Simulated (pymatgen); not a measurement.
# BaMoO₃: powder lines when the lattice is scaled

BaMoO₃, cubic, space group Pm3̄m (No. 221), a = 4.048 Å (computed by DFT). Kinematic patterns for X-rays of 0.4138 Å, computed for this cell and for copies with all axes scaled by −1.0 % and +2.0 %.

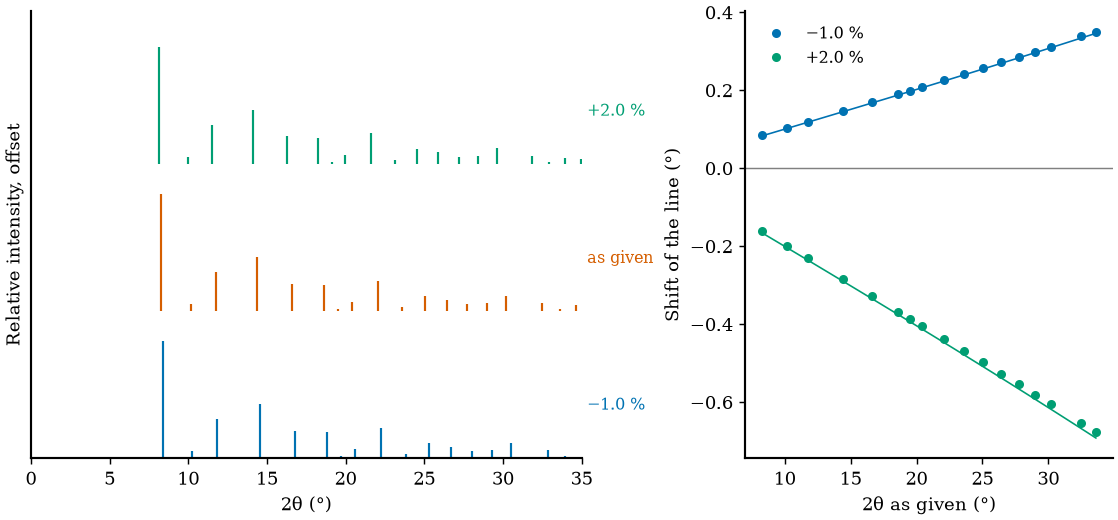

When every axis grows by 2.0 %, (110) at 8.29° moves by −0.16° and (440) at 33.61° by −0.68°. Differentiating Bragg's law gives Δ(2θ) = −2 tan θ · Δd/d (the curves on the right), so the same strain shifts lines at high angles most. That's why lattice constants are best taken from them. Whether BaMoO₃ takes this structure at room conditions isn't tested here.

Measured cost of the runs behind these results (pymatgen, X-ray powder pattern, BaMoO3): 3 runs, 1.2 to 1.5 s each, on 1 thread of Arm Neoverse V2, shared host.
